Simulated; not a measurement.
# 1T-NiO₂ bilayer: valence photoemission at four photon energies

1T-NiO₂ bilayer, a = 2.804 Å in the plane. Computed with LDA+U (a plane-wave cutoff of 420 eV and 12 × 12 × 1 k-points). An effective U acts on Ni d (6.2 eV). Each shell's density of states is weighted with its atomic cross section and its angular factor (unpolarised light, analyser at 45°) and broadened (Gaussian of 0.15 eV, Lorentzian of 0.2 eV growing by 0.08 eV per eV of depth). Atoms further below the surface count less.

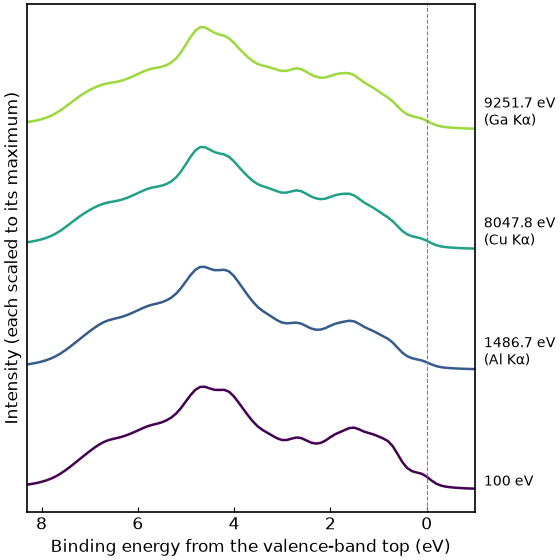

Shares of the plotted intensity:

| photon energy | Ni 3d (%) | O 2p (%) | O 2s (%) | Ni 4s (%) |
| --- | --- | --- | --- | --- |
| 100 eV | 73 | 27 | 1 | 0 |
| 1486.7 eV (Al Kα) | 85 | 10 | 4 | 1 |
| 8047.8 eV (Cu Kα) | 61 | 8 | 17 | 13 |
| 9251.7 eV (Ga Kα) | 56 | 8 | 19 | 16 |

The strongest peak in the plot stays near 4.7 eV at every photon energy. O 2s gives 1 % of the plotted intensity at 100 eV and 19 % at 9251.7 eV. Another strong line lies outside the plot: O 2s at 17.0 eV (with 1486.7, 8047.8 and 9251.7 eV photons).

Kohn–Sham levels stand in for ionisation energies here, which is an approximation.

Run time: 14 s on 4 threads of Arm Neoverse V2, shared host (SCF, states at listed k-points, fields at the nuclei and DOS, LDA+U, spin-polarised, NiO2, 6 atoms, k-mesh 12×12×1, cutoff 420 eV).
